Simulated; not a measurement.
# SrPd3O4: relaxation and properties, part 2 of 2

Aim: for SrPd3O4, relax cell and atoms and compute bands, density of states and charges.

DFT LDA, scalar-relativistic, plane waves, PAW.

## 4. Bands, states and charges

Input file input.yaml:

```yaml
crystal:
  lattice:
    - [5.7421467981, 0.0, 0.0]
    - [0.0, 5.7421467981, 0.0]
    - [0.0, 0.0, 5.7421467981]
  atoms:
    - { symbol: Sr, position: [0.0, 0.0, 0.0] }
    - { symbol: Sr, position: [0.5, 0.5, 0.5] }
    - { symbol: Pd, position: [0.25, 0.0, 0.5] }
    - { symbol: Pd, position: [0.5, 0.75, 0.0] }
    - { symbol: Pd, position: [0.75, 0.0, 0.5] }
    - { symbol: Pd, position: [0.5, 0.25, 0.0] }
    - { symbol: Pd, position: [0.0, 0.5, 0.75] }
    - { symbol: Pd, position: [0.0, 0.5, 0.25] }
    - { symbol: O, position: [0.25, 0.25, 0.25] }
    - { symbol: O, position: [0.25, 0.75, 0.75] }
    - { symbol: O, position: [0.75, 0.75, 0.25] }
    - { symbol: O, position: [0.75, 0.25, 0.75] }
    - { symbol: O, position: [0.75, 0.75, 0.75] }
    - { symbol: O, position: [0.75, 0.25, 0.25] }
    - { symbol: O, position: [0.25, 0.25, 0.75] }
    - { symbol: O, position: [0.25, 0.75, 0.25] }
basis:
  ecutwfc: 420
kpoints:
  mp_grid: { grid: [6, 6, 6] }
  band_path:
    path:
      - [[0.0, 0.0, 0.0], [0.0, 0.5, 0.0], [0.5, 0.5, 0.0], [0.0, 0.0, 0.0], [0.5, 0.5, 0.5], [0.0, 0.5, 0.0]]
      - [[0.5, 0.5, 0.5], [0.5, 0.5, 0.0]]
    npoints: 10
hamiltonian:
  xc: lda
scf:
  occupations: { method: gaussian, width: 0.1 }
  n_extra_bands: 40
output:
  forces: true
  stress: true
  eigenvalues: true
  populations: true
  dos: { projected: true, de: 0.02, nscf_kmesh: { grid: [9, 9, 9] } }
  bader: false
```

Launch:

```sh
dft run input.yaml --threads 4 --pin off --max-ram 10240MiB --backend cpu --events-out ev --progress --plain --runs-dir out
```

Output:

```text
Warning: RAYON_NUM_THREADS=4 ignored (pool sized by the plan → 4); use --threads N
scf.n_extra_bands = 40 over 88 filled bands (N_el = 176.0): the run solves 128 bands
Engine: dft, aarch64-unknown-linux-gnu
Pseudopotentials: kind: paw
Pseudopotential: Sr, paw, valence charge 10, recommended cutoff 420 eV (normal), Sr.paw
Pseudopotential: Pd, paw, valence charge 18, recommended cutoff 420 eV (normal), Pd.paw
Pseudopotential: O, paw, valence charge 6, recommended cutoff 420 eV (normal), O.paw
Functional definition: SPW92
  exchange = slater_x
  correlation = pw_c
Crystal: 16 atoms, lattice volume = 189.331 Å³
Basis set: ecut = 420 eV, 3743 PW (Γ)
Bands: 128, of which v1, the nominal top of the filled ones, is band 88 counted from 1 (87 counted from 0)
Symmetry: 48 space group operations
Space group: Pm-3n (ITA 223), of the structure as read, at distance tolerance 5.7e-5 Å
k-points: 20 of 216
Non-local potential: Sr, projectors of the file, l = 0: 3, l = 1: 2, l = 2: 2
Non-local potential: Pd, projectors of the file, l = 0: 2, l = 1: 2, l = 2: 2, l = 3: 1
Non-local potential: O, projectors of the file, l = 0: 2, l = 1: 2, l = 2: 1
PAW form: soft (Blöchl's): semilocal exchange-correlation on the pseudo side does not see the compensation charge
PAW frozen core: Sr, regenerated for the run's functional, and the local potential with it (the file was generated under x = pbe(κ = 0.804, μ = 0.2195149727645171), c = pbe(β = 0.06672455060314922))
PAW frozen core: Pd, regenerated for the run's functional, and the local potential with it (the file was generated under x = pbe(κ = 0.804, μ = 0.2195149727645171), c = pbe(β = 0.06672455060314922))
PAW frozen core: O, regenerated for the run's functional, and the local potential with it (the file was generated under x = pbe(κ = 0.804, μ = 0.2195149727645171), c = pbe(β = 0.06672455060314922))
PAW one-centre angular grid: Sr, 110 points (default); XC on 64 Gauss nodes
PAW one-centre angular grid: Pd, 590 points (default); XC on 64 Gauss nodes
PAW one-centre angular grid: O, 110 points (default); XC on 64 Gauss nodes
Initial density: superposition of atomic densities (neutral atoms: chi_scale 0, normalization atom), corrected by the library's trained network
Initial wavefunctions: pseudopotential atomic-orbital guess
Functional: x = slater, c = lda
SCF iter   1: F=—  HF=-52398.200109 eV  |F-HF|=—  |Δ(HF+E_count)|=         —  Δρ=1.88e-2  dr2=4.49e-1  ethr=1.77e-3  ⟨swp⟩=5.8  Hψ=10651  notcnv=0  defer=365
preconditioner: auto → Kerker (q_TF=auto, 2.695 Å⁻¹)  [metal: Δε(μ)=0.087 eV  Ē_g=15.479 eV  σ=0.100 eV  W_gap=0.41  n_scr=80 (ndim 8)  ℏωp=30.1 eV  f_vac=0.000  D(μ)=1.88/eV (n_scr^D=6)]
SCF iter   2: F=—  HF=-52398.094377 eV  |F-HF|=—  |Δ(HF+E_count)|=   1.06e-1  Δρ=8.54e-3  dr2=1.12e-1  ethr=2.55e-4  ⟨swp⟩=2.0  Hψ=3193  notcnv=0  defer=532
SCF iter   3: F=—  HF=-52398.061688 eV  |F-HF|=—  |Δ(HF+E_count)|=   3.27e-2  Δρ=1.56e-3  dr2=4.61e-3  ethr=6.38e-5  ⟨swp⟩=2.0  Hψ=3100  notcnv=0  defer=532
SCF iter   4: F=—  HF=-52398.060453 eV  |F-HF|=—  |Δ(HF+E_count)|=   1.23e-3  Δρ=4.23e-4  dr2=5.84e-4  ethr=2.62e-6  ⟨swp⟩=2.4  Hψ=2795  notcnv=0  defer=532
SCF iter   5: F=—  HF=-52398.060269 eV  |F-HF|=—  |Δ(HF+E_count)|=   1.84e-4  Δρ=1.52e-4  dr2=1.09e-4  ethr=3.32e-7  ⟨swp⟩=2.0  Hψ=2803  notcnv=0  defer=532
SCF iter   6: F=—  HF=-52398.060229 eV  |F-HF|=—  |Δ(HF+E_count)|=   3.96e-5  Δρ=5.54e-5  dr2=1.10e-5  ethr=6.17e-8  ⟨swp⟩=2.0  Hψ=2919  notcnv=0  defer=532
SCF iter   7: F=—  HF=-52398.060224 eV  |F-HF|=—  |Δ(HF+E_count)|=   4.91e-6  Δρ=1.64e-5  dr2=6.92e-7  ethr=6.24e-9  ⟨swp⟩=2.1  Hψ=3029  notcnv=0  defer=532
SCF iter   8: F=-52398.060224 eV  HF=-52398.060224 eV  |F-HF|=2.67e-9  |Δ(HF+E_count)|=   1.82e-7  Δρ=3.58e-6  dr2=2.37e-8  ethr=5.68e-11  ⟨swp⟩=13.6  Hψ=16069  notcnv=0
SCF 1 converged in 8 iterations: F = -52398.060224 eV  dr2 = 2.37e-8
NSCF: frozen V_eff on 62 k-points
NSCF: frozen V_eff on 35 k-points
SCF converged after 8 iterations
Free energy (F): -52398.060224 eV
Harris-Foulkes:  -52398.060224 eV  (|F-HF|=2.67e-9)
Internal energy: -52398.050323 eV  (E = F + TS)
E sigma→0 (E₀):  -52398.055274 eV
Entropy (-TS):   -0.009901 eV (-0.619 meV/atom)
Fermi energy:    14.447301 eV
--- Per-component energies (eV) ---
  E_band       = -1264.080331
  E_kinetic    = 4965.269575
  E_local      = -16141.635040  (includes V_loc(G=0)·N_el)
  E_nonlocal   = 2154.345833
  E_hartree    = 6229.923306
  E_xc         = -1930.379123
  E_vxc        = -2338.927990  (∫ρ·V_xc dr)
  E_paw        = -28102.692114  (= ΣΔE_a)
  E_vpaw       = -2362.995363  (= ΣTr[D̂ρ^β])
  E_aug_tail   = 0.020831  (compensation charges beyond the density's cutoff)
  E_ewald      = -19578.351636
  E_core_change = 5.448045  (= ΣΔE_core)
  E_smearing   = -0.009901  (= −TS)
  E_closure    = -0.000000  (closes the sum)
  Σ components = -52398.060224   (vs F -52398.060224, Δ=0.00e0)
--- Forces (eV/Å), atoms counted from 1 ---
  atom   1  Sr     0.00000000     0.00000000     0.00000000
  atom   2  Sr     0.00000000    -0.00000000     0.00000000
  atom   3  Pd    -0.00000000     0.00000000     0.00000000
  atom   4  Pd    -0.00000000     0.00000000     0.00000000
  atom   5  Pd     0.00000000    -0.00000000     0.00000000
  atom   6  Pd     0.00000000     0.00000000     0.00000000
  atom   7  Pd     0.00000000     0.00000000     0.00000000
  atom   8  Pd     0.00000000     0.00000000     0.00000000
  atom   9  O      0.00000000     0.00000000     0.00000000
  atom  10  O      0.00000000     0.00000000     0.00000000
  atom  11  O      0.00000000     0.00000000     0.00000000
  atom  12  O     -0.00000000    -0.00000000     0.00000000
  atom  13  O      0.00000000     0.00000000    -0.00000000
  atom  14  O      0.00000000    -0.00000000    -0.00000000
  atom  15  O      0.00000000     0.00000000    -0.00000000
  atom  16  O      0.00000000     0.00000000    -0.00000000
  max |Σ_I F_I| component: 2.43e-17 eV/Å
--- Stress (GPa, compression-positive) ---
       -0.006157       0.000000       0.000000
        0.000000      -0.006157       0.000000
       -0.000000       0.000000      -0.006157
  P = ⅓ Tr σ = -0.0062 GPa (-0.062 kbar)
--- Band table (eV; the first three rows and the last of 20) ---
  k-point 0: bands = ["-70.3320", "-70.3303", "-70.3303", "-70.3211", "-70.3211", "-70.3211", "-36.3365", "-36.3365", "-36.3365", "-36.3178", "-36.3178", "-36.3178", "-36.3134", "-36.3134", "-36.3134", "-36.3081", "-36.3081", "-36.3081", "-35.7775", "-35.7775", "-35.7713", "-35.6419", "-35.6419", "-35.6419", "-18.3498", "-18.3306", "-4.8223", "-4.6140", "-4.6140", "-4.6140", "-3.9589", "-3.8885", "-3.8885", "-3.8885", "-0.8928", "-0.8928", "-0.8928", "0.1340", "0.1340", "0.1340", "6.8070", "6.8070", "7.6363", "7.6363", "7.6363", "7.7390", "7.7390", "7.7740", "8.3019", "8.3019", "8.3019", "8.8342", "8.8342", "8.8342", "9.4216", "9.4216", "9.4216", "10.1869", "10.2004", "10.2004", "10.6854", "10.6854", "10.6854", "11.3388", "11.3388", "11.3388", "11.3438", "11.3438", "11.3438", "11.6836", "11.6836", "11.7168", "11.7168", "11.7168", "12.0335", "12.4113", "12.4113", "12.4113", "13.3259", "13.3259", "13.3259", "13.4800", "13.5960", "13.5960", "13.5960", "13.8508", "14.5698", "14.5698", "14.5698", "16.2487", "16.2487", "16.2487", "16.7861", "16.7861", "16.8348", "16.8348", "16.9365", "20.7620", "20.7924", "20.7924", "21.4120", "21.4120", "21.4120", "21.7908", "21.7908", "21.7908", "23.6202", "23.6202", "24.5108", "24.5108", "24.8338", "24.8338", "24.8338", "24.9379", "26.5349", "26.5349", "26.5349", "26.5655", "26.5655", "26.5655", "27.5192", "27.5192", "27.5192", "29.3003", "29.3003", "29.3003", "29.6164", "29.7088"]
  k-point 1: bands = ["-70.3317", "-70.3304", "-70.3298", "-70.3218", "-70.3211", "-70.3211", "-36.3366", "-36.3366", "-36.3349", "-36.3186", "-36.3186", "-36.3172", "-36.3149", "-36.3120", "-36.3120", "-36.3088", "-36.3086", "-36.3086", "-35.7772", "-35.7746", "-35.7656", "-35.6509", "-35.6419", "-35.6419", "-18.3483", "-18.3317", "-4.8141", "-4.6337", "-4.5866", "-4.5866", "-3.9543", "-3.9345", "-3.9345", "-3.8933", "-0.8285", "-0.8138", "-0.8138", "0.0584", "0.0725", "0.0725", "6.8503", "6.9197", "7.5617", "7.5956", "7.5956", "7.6396", "7.6892", "7.9801", "8.2936", "8.2936", "8.5025", "8.7374", "9.0074", "9.0074", "9.3067", "9.3067", "9.4580", "10.1081", "10.2079", "10.2188", "10.5818", "10.5818", "10.6916", "11.0929", "11.1982", "11.1982", "11.3336", "11.5226", "11.5226", "11.6557", "11.7253", "11.8064", "11.8065", "11.8065", "11.8895", "12.4859", "12.4859", "12.5288", "13.0737", "13.3010", "13.3010", "13.5260", "13.5260", "13.5739", "13.7752", "13.8289", "14.0319", "14.5330", "14.5330", "16.0524", "16.2092", "16.2092", "16.8462", "16.8519", "17.0480", "17.1906", "17.3129", "20.1553", "20.6630", "20.8144", "21.3484", "21.5448", "21.5448", "21.9487", "21.9487", "22.0295", "23.0807", "23.7500", "24.3436", "24.6437", "24.7481", "24.7481", "24.8765", "25.0737", "26.3410", "26.3410", "26.6048", "26.6048", "26.7589", "27.4061", "27.4061", "27.4173", "27.4298", "29.2493", "29.2493", "29.5902", "29.7662", "29.7662"]
  k-point 2: bands = ["-70.3313", "-70.3306", "-70.3283", "-70.3235", "-70.3211", "-70.3211", "-36.3370", "-36.3370", "-36.3307", "-36.3192", "-36.3191", "-36.3191", "-36.3154", "-36.3105", "-36.3103", "-36.3103", "-36.3094", "-36.3094", "-35.7765", "-35.7746", "-35.7420", "-35.6755", "-35.6419", "-35.6419", "-18.3443", "-18.3347", "-4.7874", "-4.6834", "-4.5185", "-4.5185", "-4.0382", "-4.0382", "-3.9414", "-3.9063", "-0.6509", "-0.6091", "-0.6091", "-0.1414", "-0.0988", "-0.0988", "6.9566", "7.0851", "7.5118", "7.5118", "7.5306", "7.5874", "7.6862", "8.3530", "8.3936", "8.3936", "8.4739", "8.8859", "8.9457", "8.9457", "9.4581", "9.4625", "9.4625", "9.5742", "10.2321", "10.2597", "10.4273", "10.4273", "10.7636", "10.8698", "10.8698", "11.2888", "11.3383", "11.4024", "11.5405", "11.7743", "11.7743", "11.8106", "11.9676", "12.0106", "12.0106", "12.6603", "12.6794", "12.6794", "12.8714", "12.9644", "13.2762", "13.2762", "13.3280", "13.3280", "13.5725", "13.7358", "14.3328", "14.4345", "14.4345", "15.5474", "16.1364", "16.1364", "16.8817", "16.8865", "17.6753", "17.8496", "18.1431", "19.2972", "20.3203", "20.6073", "20.9794", "21.7687", "21.7687", "22.1339", "22.3949", "22.3949", "22.6352", "23.8990", "24.1224", "24.1629", "24.5584", "24.5584", "25.5542", "25.7872", "25.7872", "26.1566", "26.7455", "26.7455", "26.9657", "27.2140", "27.2140", "27.3171", "28.4220", "29.2057", "29.2057", "29.8189", "29.9299", "29.9299"]
  k-point 19: bands = ["-70.3260", "-70.3260", "-70.3260", "-70.3260", "-70.3260", "-70.3260", "-36.3346", "-36.3346", "-36.3189", "-36.3189", "-36.3189", "-36.3189", "-36.3189", "-36.3189", "-36.3113", "-36.3113", "-36.3113", "-36.3113", "-35.7089", "-35.7089", "-35.7089", "-35.7089", "-35.7089", "-35.7089", "-18.3376", "-18.3376", "-4.5064", "-4.5064", "-4.5064", "-4.5064", "-4.5064", "-4.5064", "-3.7505", "-3.7505", "-0.3536", "-0.3536", "-0.3536", "-0.3536", "-0.3536", "-0.3536", "7.1623", "7.1623", "7.1623", "7.1623", "7.1623", "7.1623", "9.0915", "9.0915", "9.0915", "9.0915", "9.0915", "9.0915", "9.2950", "9.2950", "9.2950", "9.2950", "9.6080", "9.6080", "9.8364", "9.8364", "9.8364", "9.8364", "9.8364", "9.8364", "11.5301", "11.5301", "11.5301", "11.5301", "11.5301", "11.5301", "12.4735", "12.4735", "12.4735", "12.4735", "12.5858", "12.5858", "12.5858", "12.5858", "12.5858", "12.5858", "13.0298", "13.0298", "13.0298", "13.0298", "13.0298", "13.0298", "13.1475", "13.1475", "15.4372", "15.4372", "15.4372", "15.4372", "15.4372", "15.4372", "20.3361", "20.3361", "20.3361", "20.3361", "20.3361", "20.3361", "20.9580", "20.9580", "20.9580", "20.9580", "23.1095", "23.1095", "23.4122", "23.4122", "23.4122", "23.4122", "23.4122", "23.4122", "26.7457", "26.7457", "26.7457", "26.7457", "26.7457", "26.7457", "28.3631", "28.3631", "28.3631", "28.3631", "28.3631", "28.3631", "30.7316", "30.7316", "30.7316", "30.7316"]
--- Löwdin populations: 16 sites ---
  site symbol       q [e]
     0     Sr      8.5856
     1     Sr      8.5856
     2     Pd     16.7800
     3     Pd     16.7800
     4     Pd     16.7800
     5     Pd     16.7800
     6     Pd     16.7800
     7     Pd     16.7800
     8      O      7.0003
     9      O      7.0003
    10      O      7.0003
    11      O      7.0003
    12      O      7.0003
    13      O      7.0003
    14      O      7.0003
    15      O      7.0003
  spilling = 0.012198 (of n_electrons = 176.000000)
```

It took 46 s on 4 threads of Arm Neoverse V2, shared host; peak memory 1.3 GiB.

Site by site:

```
atom  Löwdin electrons
 Sr1              8.59
 Sr2              8.59
 Pd3             16.78
 Pd4             16.78
 Pd5             16.78
 Pd6             16.78
 Pd7             16.78
 Pd8             16.78
  O9              7.00
 O10              7.00
 O11              7.00
 O12              7.00
 O13              7.00
 O14              7.00
 O15              7.00
 O16              7.00
```

The Löwdin counts miss 2.15 of the 176 electrons, which the atomic orbitals do not span, so they are no charges.

From bands.tsv, the levels nearest the Fermi level at the path's corners, in eV from the Fermi level:

```tsv
point	band 85	band 86	band 87	band 88	band 89	band 90	band 91	band 92
Γ	-0.85	-0.60	0.12	0.12	0.12	1.80	1.80	1.80
X	-0.82	-0.82	-0.08	-0.08	0.48	0.48	1.66	1.66
M	-0.94	-0.80	-0.62	-0.62	0.25	0.83	1.32	1.61
Γ	-0.85	-0.60	0.12	0.12	0.12	1.80	1.80	1.80
R	-1.42	-1.42	-1.30	-1.30	0.99	0.99	0.99	0.99
X	-0.82	-0.82	-0.08	-0.08	0.48	0.48	1.66	1.66
R	-1.42	-1.42	-1.30	-1.30	0.99	0.99	0.99	0.99
M	-0.94	-0.80	-0.62	-0.62	0.25	0.83	1.32	1.61
```

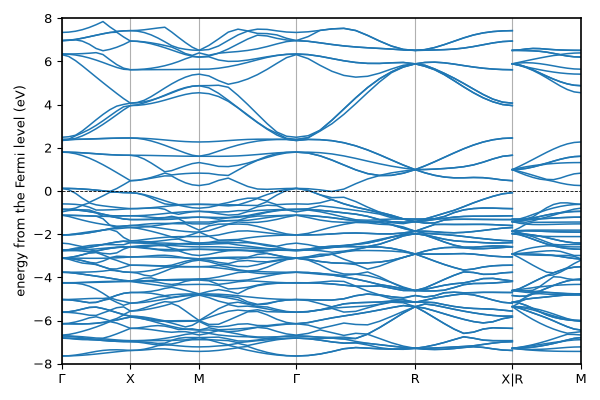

Bands along the path. Deeper bands lie below the window drawn.

Counts of states by energy window (eV from the Fermi level), total and by projection:

| from | to | total | Pd 4d | O 2p |
| --- | --- | --- | --- | --- |
| -7 | -6 | 12.01 | 4.34 | 7.25 |
| -6 | -5 | 10.91 | 3.29 | 7.00 |
| -5 | -4 | 13.11 | 5.18 | 7.19 |
| -4 | -3 | 11.21 | 5.80 | 4.97 |
| -3 | -2 | 17.75 | 14.64 | 2.56 |
| -2 | -1 | 16.33 | 11.06 | 4.63 |
| -1 | 0 | 7.91 | 4.90 | 2.43 |
| 0 | 1 | 3.71 | 2.14 | 1.16 |
| 1 | 2 | 5.40 | 2.70 | 2.23 |
| 2 | 3 | 3.17 | 1.39 | 1.48 |
| 3 | 4 | 1.65 | 0.12 | 0.11 |
| 4 | 5 | 3.89 | 0.25 | 0.36 |
| 5 | 6 | 4.79 | 0.22 | 0.40 |

Below -7 eV lie 87 or so more states.

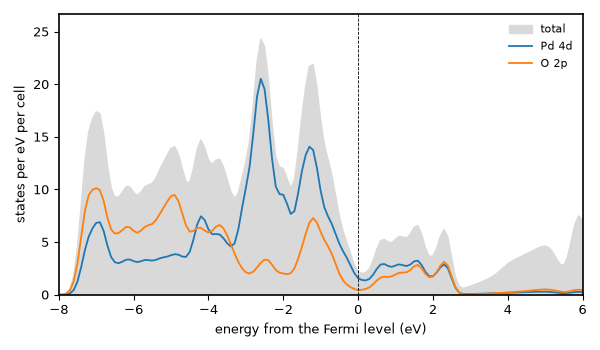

Total and projected density of states, smoothed over about 0.40 eV.

## 5. Summary of results

The summary covers parts 1 to 2. Changes of volume or cell count from the first structure of part 1.

| quantity | value |
| --- | --- |
| relaxed cell | a = 5.742 Å, b = 5.742 Å, c = 5.742 Å, α = 90.00°, β = 90.00°, γ = 90.00° |
| space group (0.01 Å) | Pm-3n (No. 223) |
| volume | 11.83 Å³/atom |
| formation energy (elements from runs with the same settings, not shown) | -1.44 eV/atom |
| gap | none (metal) |
| states at the Fermi level | 0.50 per eV per cell |

In words: The cell shrank by 4.3 % in volume on relaxing. LDA usually gives cells that are too small. Against the measured lattice constant a of SrPd3O4, 5.826 Å (powder; quoted in “Bonding and Electronic Nature of the Anionic Framework in LaPd3S4”, 2022, arxiv:2207.03387), the calculated 5.742 Å is off by -1.4 %. That is the cell relaxed with LDA, without thermal expansion or zero-point motion. It comes out metallic. Of the projected weight within 0.25 eV of the Fermi level, the largest part is Pd 4d (74 %). Against the measured gap of SrPd3O4, 0.22 eV (from transport; ceramic; quoted in “Electron-phonon coupling in APd3O4: A = Ca, Sr, and Sr0.85Li0.15”, 2020, arxiv:2010.08813), the calculated 0.00 eV is off by -0.22 eV. It is a Kohn-Sham gap, without temperature or zero-point motion. SrPd3O4 is measured to have a gap, so the metal found with LDA is a failure of that level.
